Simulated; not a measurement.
# LaNi3 (R-3m): relaxation for a chemical potential

A reference phase for chemical potentials: LaNi3 (R-3m).

Main program and level: unnamed code; plane-wave PAW DFT, PBEsol; relaxation of a reference phase for chemical potentials; PAW set soft_1.

## Step 1: The structure

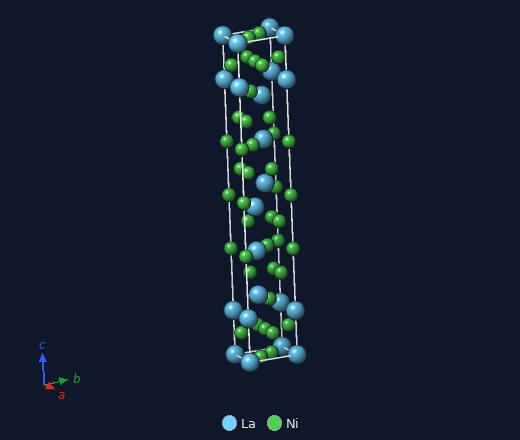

The cell as given, slightly off an axis (lanthanum blue, nickel green). This picture shows the conventional cell, with its axes. Some periodic images of atoms are drawn too.

## Step 2: Reference phase

Cell and atoms are relaxed together, until forces and stress fall under their thresholds.

Contents of pbesol/input.yaml:

```yaml
crystal:
  lattice:
    - [2.5017172, 1.4443671, 8.2896161]
    - [-2.5017172, 1.4443671, 8.2896161]
    - [0.0, -2.8887342, 8.2896161]
  atoms:
    - { symbol: La, position: [0.86211004, 0.86211004, 0.86211004] }
    - { symbol: La, position: [0.13788996, 0.13788996, 0.13788996] }
    - { symbol: La, position: [1.0, 0.0, 0.0] }
    - { symbol: Ni, position: [0.42069087, 0.91731793, 0.42069087] }
    - { symbol: Ni, position: [0.42069087, 0.42069087, 0.91731793] }
    - { symbol: Ni, position: [0.91731793, 0.42069087, 0.42069087] }
    - { symbol: Ni, position: [0.5, 0.5, 0.5] }
    - { symbol: Ni, position: [0.33211934, 0.33211934, 0.33211934] }
    - { symbol: Ni, position: [0.66788066, 0.66788066, 0.66788066] }
    - { symbol: Ni, position: [0.57930913, 0.57930913, 0.08268207] }
    - { symbol: Ni, position: [0.57930913, 0.08268207, 0.57930913] }
    - { symbol: Ni, position: [0.08268207, 0.57930913, 0.57930913] }
basis:
  ecutwfc: 420
  xc_grid: 2
hamiltonian:
  xc: pbesol
  pseudopotentials: { kind: paw, paw: { folder: soft_1 }, xc_functional: pbe }
kpoints:
  mp_grid: { grid: [9, 9, 9] }
scf:
  occupations: { method: fermi_dirac, width: 0.05 }
  max_iter: 150
output:
  forces: true
  stress: true
relax:
  f_tol: 0.01
  max_steps: 60
  cell: {}
checkpoint:
  write: "../pbesol.run"
  compress: false
  write_wavefunctions: false
  write_every: 100000
```

Command:

```console
$ dft run input.yaml --threads 4 --pin off --max-ram 6594MiB --backend cpu --events-out ev --progress --plain --runs-dir out
```

Numbers of over 12 decimals in the logs are rounded to 6 here.

What it wrote:

```text
[... repeated set-up lines and file paths are left out, and long positions are rounded to six places ...]
basis.fft_grid_basis auto: the FFT boxes are laid along the combinations [[1, 0, -1], [0, 1, -1], [0, 0, 1]] of the cell's own vectors, 5.003, 5.003 and 8.779 Å long. The dense box has 36×36×60 points. [...]
Engine: dft, aarch64-unknown-linux-gnu
Pseudopotentials: kind: paw
Pseudopotential: La, paw, valence charge 11, recommended cutoff 420 eV (normal), soft_1/La.paw
Pseudopotential: Ni, paw, valence charge 18, recommended cutoff 420 eV (normal), soft_1/Ni.paw
Functional definition: PBEsol
  exchange = pbesol_x
  correlation = pbesol_c
Crystal: 12 atoms, lattice volume = 179.722 Å³
Basis set: ecut = 420 eV, 3543 PW (Γ), FFT grids on a1−a3, a2−a3, a3, exchange–correlation on 72×72×120 points (8 copies of the dense FFT grid, shifted against one another)
Bands: 117, of which v1, the nominal top of the filled ones, is band 98 counted from 1 (97 counted from 0)
Symmetry: 12 space group operations
Space group: R-3m (ITA 166), of the structure as read, at distance tolerance 5.6e-5 Å
k-points: 85 of 729
Non-local potential: La, projectors of the file, l = 0: 3, l = 1: 2, l = 2: 2, l = 3: 3
Non-local potential: Ni, projectors of the file, l = 0: 3, l = 1: 2, l = 2: 3, l = 3: 1
PAW form: soft (Blöchl's): semilocal exchange-correlation on the pseudo side does not see the compensation charge
PAW frozen core: La, regenerated for the run's functional, and the local potential with it (the file was generated under x = pbe(κ = 0.804, μ = 0.219515), c = pbe(β = 0.066725))
PAW frozen core: Ni, regenerated for the run's functional, and the local potential with it (the file was generated under x = pbe(κ = 0.804, μ = 0.219515), c = pbe(β = 0.066725))
PAW one-centre angular grid: La, 590 points (default); XC on 64 Gauss nodes
PAW one-centre angular grid: Ni, 590 points (default); XC on 64 Gauss nodes
Initial density: superposition of atomic densities (chi_scale 0.1, normalization cell, long waves kept (reshape's long-wave potential 0.15 eV rms))
Initial wavefunctions: pseudopotential atomic-orbital guess
Functional: x = pbesol(κ = 0.804, μ = 0.123457), c = pbesol(β = 0.046)
SCF iter   1: F=—  HF=-70739.850558 eV  |F-HF|=—  |Δ(HF+E_count)|=         —  Δρ=2.62e-1  dr2=2.18e2  ethr=3.10e-3  ⟨swp⟩=4.1  Hψ=39059  notcnv=0
preconditioner: auto → Kerker (q_TF=auto, 2.766 Å⁻¹)  [metal: Δε(μ)=0.001 eV  Ē_g=5.402 eV  σ=0.050 eV  W_gap=0.00  n_scr=60 (ndim 8)  ℏωp=30.0 eV  f_vac=0.000  D(μ)=22.82/eV (n_scr^D=336)]
SCF iter   2: F=—  HF=-70734.758408 eV  |F-HF|=—  |Δ(HF+E_count)|=    5.09e0  Δρ=8.83e-2  dr2=3.98e1  ethr=3.10e-3  ⟨swp⟩=3.0  Hψ=18112  notcnv=0
SCF iter   3: F=—  HF=-70733.587352 eV  |F-HF|=—  |Δ(HF+E_count)|=    1.17e0  Δρ=4.03e-2  dr2=9.31e0  ethr=3.10e-3  ⟨swp⟩=3.6  Hψ=18455  notcnv=0  defer=51
SCF iter   4: F=—  HF=-70733.188771 eV  |F-HF|=—  |Δ(HF+E_count)|=   3.99e-1  Δρ=1.65e-2  dr2=1.07e0  ethr=3.10e-3  ⟨swp⟩=3.3  Hψ=16418  notcnv=0  defer=415
SCF iter   5: F=—  HF=-70733.080781 eV  |F-HF|=—  |Δ(HF+E_count)|=   1.08e-1  Δρ=3.79e-3  dr2=2.29e-2  ethr=5.50e-4  ⟨swp⟩=4.5  Hψ=15882  notcnv=0  defer=573
SCF iter   6: F=—  HF=-70733.086599 eV  |F-HF|=—  |Δ(HF+E_count)|=   5.82e-3  Δρ=2.51e-3  dr2=1.15e-2  ethr=1.18e-5  ⟨swp⟩=2.4  Hψ=20078  notcnv=0  defer=655
SCF iter   7: F=—  HF=-70733.086182 eV  |F-HF|=—  |Δ(HF+E_count)|=   4.17e-4  Δρ=1.44e-3  dr2=5.44e-3  ethr=5.90e-6  ⟨swp⟩=1.8  Hψ=9787  notcnv=0  defer=658
SCF iter   8: F=—  HF=-70733.085802 eV  |F-HF|=—  |Δ(HF+E_count)|=   3.80e-4  Δρ=6.09e-4  dr2=1.31e-3  ethr=2.79e-6  ⟨swp⟩=1.4  Hψ=9392  notcnv=0  defer=658
SCF iter   9: F=—  HF=-70733.085703 eV  |F-HF|=—  |Δ(HF+E_count)|=   9.89e-5  Δρ=1.56e-4  dr2=5.28e-5  ethr=6.71e-7  ⟨swp⟩=2.2  Hψ=15106  notcnv=0  defer=658
SCF iter  10: F=—  HF=-70733.085553 eV  |F-HF|=—  |Δ(HF+E_count)|=   1.50e-4  Δρ=4.30e-5  dr2=4.54e-6  ethr=2.71e-8  ⟨swp⟩=2.3  Hψ=16761  notcnv=0  defer=658
SCF iter  11: F=—  HF=-70733.085553 eV  |F-HF|=—  |Δ(HF+E_count)|=   1.05e-7  Δρ=1.30e-5  dr2=5.55e-7  ethr=2.33e-9  ⟨swp⟩=1.8  Hψ=9776  notcnv=0  defer=658
SCF iter  12: F=—  HF=-70733.085553 eV  |F-HF|=—  |Δ(HF+E_count)|=   6.17e-8  Δρ=9.25e-6  dr2=1.36e-7  ethr=5.13e-11  ⟨swp⟩=5.8  Hψ=39828  notcnv=0
SCF iter  13: F=-70733.085553 eV  HF=-70733.085553 eV  |F-HF|=3.64e-9  |Δ(HF+E_count)|=   9.87e-9  Δρ=1.05e-6  dr2=3.38e-9  ethr=5.13e-11  ⟨swp⟩=4.1  Hψ=31392  notcnv=0
SCF 1 converged in 13 iterations: F = -70733.085553 eV  dr2 = 3.38e-9
  greatest PAW one-centre occupation: 1.001 electrons in one spin orbital (limit 2), on the Ni atom at site 8 (counted from 0), in its partial waves of l = 1
relax step   1: F+E_penalty+E_count = -70733.08555296 eV  Δ(F+E_penalty+E_count) = +0.000e0 eV  max|allowed force component| = 3.605e-2 eV/Å  Δτ_max = 0.0000 Å  P = -2.842 GPa  Ω = 179.722 Å³  (13 SCF iters, dr2 threshold 1.00e-7 eV, accepted)
[... the SCF cycles and remarks between the steps are left out from here to the last step ...]
relax step   2: F+E_penalty+E_count = -70733.12150472 eV  Δ(F+E_penalty+E_count) = -3.595e-2 eV  max|allowed force component| = 1.348e-1 eV/Å  Δτ_max = 0.0299 Å  P = +0.088 GPa  Ω = 175.431 Å³  energy of the carried Pulay correction = +1.180e-3 eV  (8 SCF iters, dr2 threshold 1.20e-6 eV, accepted)
relax step   3: F+E_penalty+E_count = -70733.12365186 eV  Δ(F+E_penalty+E_count) = -2.147e-3 eV  max|allowed force component| = 9.009e-2 eV/Å  Δτ_max = 0.0351 Å  P = +0.140 GPa  Ω = 175.458 Å³  energy of the carried Pulay correction = +1.172e-3 eV  (7 SCF iters, dr2 threshold 1.14e-6 eV, accepted)
relax step   4: F+E_penalty+E_count = -70733.12511781 eV  Δ(F+E_penalty+E_count) = -1.466e-3 eV  max|allowed force component| = 8.151e-3 eV/Å  Δτ_max = 0.0141 Å  P = +0.029 GPa  Ω = 175.588 Å³  energy of the carried Pulay correction = +1.136e-3 eV  (6 SCF iters, dr2 threshold 5.07e-7 eV, accepted)
relax step   5: F+E_penalty+E_count = -70733.12513047 eV  Δ(F+E_penalty+E_count) = -1.265e-5 eV  max|allowed force component| = 3.513e-4 eV/Å  Δτ_max = 0.0010 Å  P = +0.000 GPa  Ω = 175.624 Å³  energy of the carried Pulay correction = +1.126e-3 eV  (6 SCF iters, dr2 threshold 9.87e-9 eV, accepted)
Initial wavefunctions: pseudopotential atomic-orbital guess (no wavefunctions were taken with the density)
iter 1 solved again at ethr=3.02e-8 eV; its pass at ethr=3.10e-3 eV (dr2=5.89e-5 eV) is discarded
SCF iter   1: F=—  HF=-70733.124143 eV  |F-HF|=—  |Δ(HF+E_count)|=         —  Δρ=2.88e-5  dr2=3.52e-7  ethr=3.02e-8  ⟨swp⟩=4.0  Hψ=71248  notcnv=0
SCF iter   2: F=—  HF=-70733.123972 eV  |F-HF|=—  |Δ(HF+E_count)|=   1.72e-4  Δρ=3.24e-5  dr2=1.15e-6  ethr=1.81e-10  ⟨swp⟩=3.0  Hψ=20105  notcnv=0
SCF iter   3: F=—  HF=-70733.123971 eV  |F-HF|=—  |Δ(HF+E_count)|=   2.24e-7  Δρ=5.24e-6  dr2=1.19e-8  ethr=1.81e-10  ⟨swp⟩=2.6  Hψ=17658  notcnv=0
SCF iter   4: F=—  HF=-70733.123971 eV  |F-HF|=—  |Δ(HF+E_count)|=  4.80e-10  Δρ=2.23e-6  dr2=7.49e-9  ethr=6.11e-12  ⟨swp⟩=2.3  Hψ=18594  notcnv=0
SCF iter   5: F=—  HF=-70733.123971 eV  |F-HF|=—  |Δ(HF+E_count)|=   3.01e-9  Δρ=1.86e-6  dr2=5.15e-9  ethr=3.84e-12  ⟨swp⟩=2.7  Hψ=17953  notcnv=0
SCF iter   6: F=—  HF=-70733.123971 eV  |F-HF|=—  |Δ(HF+E_count)|=  1.16e-10  Δρ=6.40e-7  dr2=6.66e-10  ethr=2.64e-12  ⟨swp⟩=1.2  Hψ=10932  notcnv=0
SCF iter   7: F=-70733.123971 eV  HF=-70733.123971 eV  |F-HF|=8.73e-11  |Δ(HF+E_count)|=  4.37e-11  Δρ=1.04e-7  dr2=2.52e-11  ethr=1.00e-12  ⟨swp⟩=4.0  Hψ=37840  notcnv=0
SCF 6 converged in 7 iterations: F = -70733.123971 eV  dr2 = 2.52e-11
relax step   6: F+E_penalty+E_count = -70733.12397137 eV  Δ(F+E_penalty+E_count) = +1.159e-3 eV  max|allowed force component| = 3.542e-4 eV/Å  Δτ_max = 0.0000 Å  P = +0.006 GPa  Ω = 175.624 Å³  stress off target by 7.65e-3 GPa  SCF on the basis re-selected at this cell (its energy is not comparable with the rows above)  (7 SCF iters)
basis re-selected at this cell: Δ(F+E_penalty+E_count) = +1.159e-3 eV, ΔP = +0.006 GPa vs the last step (what re-selecting the basis moved, of the pressure what is left beyond the Pulay correction that the steps carried, after the strain that the cell walked [...]
SCF converged after 7 iterations
Free energy (F): -70733.123971 eV
Harris-Foulkes:  -70733.123971 eV  (|F-HF|=8.73e-11)
Internal energy: -70733.033060 eV  (E = F + TS)
E sigma→0 (E₀):  -70733.078516 eV
Entropy (-TS):   -0.090911 eV (-7.576 meV/atom)
Fermi energy:    16.927973 eV
--- Per-component energies (eV) ---
  E_band       = -2636.677025
  E_kinetic    = 3651.461294
  E_local      = -32995.827901  (includes V_loc(G=0)·N_el)
  E_nonlocal   = -762.369502
  E_hartree    = 17424.111982
  E_xc         = -1443.288981
  E_vxc        = -1753.444597  (∫ρ·V_xc dr)
  E_paw        = -30600.799625  (= ΣΔE_a)
  E_vpaw       = -5624.727281  (= ΣTr[D̂ρ^β])
  E_aug_tail   = 0.008084  (compensation charges beyond the density's cutoff)
  E_ewald      = -26008.611123
  E_core_change = 2.282712  (= ΣΔE_core)
  E_smearing   = -0.090911  (= −TS)
  E_closure    = -0.000000  (closes the sum)
  Σ components = -70733.123971   (vs F -70733.123971, Δ=0.00e0)
--- Forces (eV/Å), atoms counted from 1 ---
  atom   1  La    -0.00000000    -0.00000000     0.00022879
  atom   2  La     0.00000000     0.00000000    -0.00022879
  atom   3  La     0.00000000     0.00000000     0.00000000
  atom   4  Ni    -0.00008412     0.00004857     0.00000359
  atom   5  Ni     0.00000000    -0.00009714     0.00000359
  atom   6  Ni     0.00008412     0.00004857     0.00000359
  atom   7  Ni    -0.00000000     0.00000000    -0.00000000
  atom   8  Ni    -0.00000000    -0.00000000    -0.00035417
  atom   9  Ni     0.00000000     0.00000000     0.00035417
  atom  10  Ni    -0.00000000     0.00009714    -0.00000359
  atom  11  Ni     0.00008412    -0.00004857    -0.00000359
  atom  12  Ni    -0.00008412    -0.00004857    -0.00000359
  max |Σ_I F_I| component: 1.01e-17 eV/Å
--- Stress (GPa, compression-positive) ---
        0.005489      -0.000000      -0.000000
       -0.000000       0.005489      -0.000000
       -0.000000      -0.000000       0.007648
  P = ⅓ Tr σ = 0.0062 GPa (0.062 kbar)
--- Relaxed structure (5 steps of the walk, 5 accepted, 1 SCFs on fresh bases) ---
  F+E_penalty+E_count = -70733.12397137 eV   max|allowed force component| = 3.542e-4 eV/Å   (the final SCF, on the basis selected at the relaxed cell)
  cell:  # Å, volume = 175.6237 Å³
    - [2.485187, 1.434823, 8.208699]
    - [-2.485187, 1.434823, 8.208699]
    - [0, -2.869646, 8.208699]
  atoms:
    - { symbol: La, position: [0.861756, 0.861756, 0.861756] }
    - { symbol: La, position: [0.138244, 0.138244, 0.138244] }
    - { symbol: La, position: [1.0, -5.551115123125783e-17, 0.0] }
    - { symbol: Ni, position: [0.419926, 0.917836, 0.419926] }
    - { symbol: Ni, position: [0.419926, 0.419926, 0.917836] }
    - { symbol: Ni, position: [0.917836, 0.419926, 0.419926] }
    - { symbol: Ni, position: [0.500000, 0.500000, 0.500000] }
    - { symbol: Ni, position: [0.332422, 0.332422, 0.332422] }
    - { symbol: Ni, position: [0.667578, 0.667578, 0.667578] }
    - { symbol: Ni, position: [0.580074, 0.580074, 0.082164] }
    - { symbol: Ni, position: [0.580074, 0.082164, 0.580074] }
    - { symbol: Ni, position: [0.082164, 0.580074, 0.580074] }
```

Elapsed: 3 min, on 4 threads of Arm Neoverse V1, shared host; peak memory 1.7 GiB; 12 min of CPU time.

This run has no spin polarisation, although Ni can carry a moment.

Step by step:

```csv
step,energy less that of the first step (eV),largest force component (eV/Å),pressure (GPa),volume (Å³)
1,0.0000,0.0361,-2.84,179.72
2,-0.0360,0.1348,0.09,175.43
3,-0.0381,0.0901,0.14,175.46
4,-0.0396,0.0082,0.03,175.59
5,-0.0396,0.0004,0.00,175.62
6*,-0.0384,0.0004,0.01,175.62
```

Relaxation steps marked * repeat the geometry before them on a plane-wave basis chosen anew for their cell, so energy and pressure can jump there.

The run keeps the 12 symmetry operations that it works with, so distortions that break them were not tested.

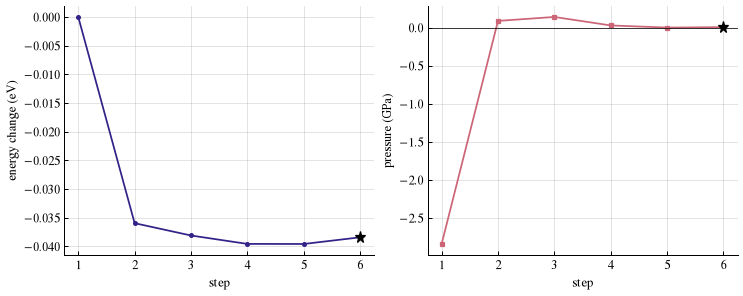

Energy and pressure along the relaxation. Stars mark steps on a basis chosen anew.

```csv
"conventional cell, symmetrised",before,after,change
a (Å),5.003,4.970,-0.7 %
b (Å),5.003,4.970,-0.7 %
c (Å),24.869,24.626,-1.0 %
volume (Å³/atom),14.98,14.64,-2.3 %
```

The relaxed structure:

```xyz
12
Lattice="2.4852 1.4348 8.2087 -2.4852 1.4348 8.2087 0.0000 -2.8696 8.2087" Properties=species:S:1:pos:R:3 pbc="T T T"
La    0.0000    0.0000   21.2217
La    0.0000    0.0000    3.4044
La    2.4852    1.4348    8.2087
Ni   -1.2374    0.7144   14.4283
Ni    0.0000   -1.4288   14.4283
Ni    1.2374    0.7144   14.4283
Ni    0.0000    0.0000   12.3130
Ni    0.0000    0.0000    8.1863
Ni    0.0000    0.0000   16.4398
Ni    0.0000    1.4288   10.1978
Ni    1.2374   -0.7144   10.1978
Ni   -1.2374   -0.7144   10.1978
```

This step gave:

```yaml
energy_per_atom_on_the_program_s_zero: -5894.4232 eV
```

The relaxation ends with a largest force component of 3.5e-4 eV/Å and a pressure of 0.01 GPa.

## Step 3: Results

| Property | Result |
| --- | --- |
| formation energy from La (dhcp) and Ni (fcc) | -0.322 eV/atom |
| volume per atom, start and end | 14.98 and 14.64 Å³ |
| cell vectors at the end, lengths | 8.696, 8.696, 8.696 Å |

What this shows: The cell shrank by 2.3 % in volume. First to last step the energy falls by 0.038 eV, across changes of basis; the largest move, 0.009 Å, is that of Ni5 and 5 other atoms alike. The energy per atom is on the program's own zero and has a meaning only in differences between runs alike.

[Logs are printed without paths, hosts, clocks, repeated set-up lines and the standing remarks that a program may print on its own settings, such as how far it seeks lower states.]

[Elemental Th, Pa, Ac and Ra were run at their measured lattice, without relaxation.]

[Hosts, paths, dates, database ids (printed as entryN), source tags and the programs' standing remarks are cut or masked in the printed files.]
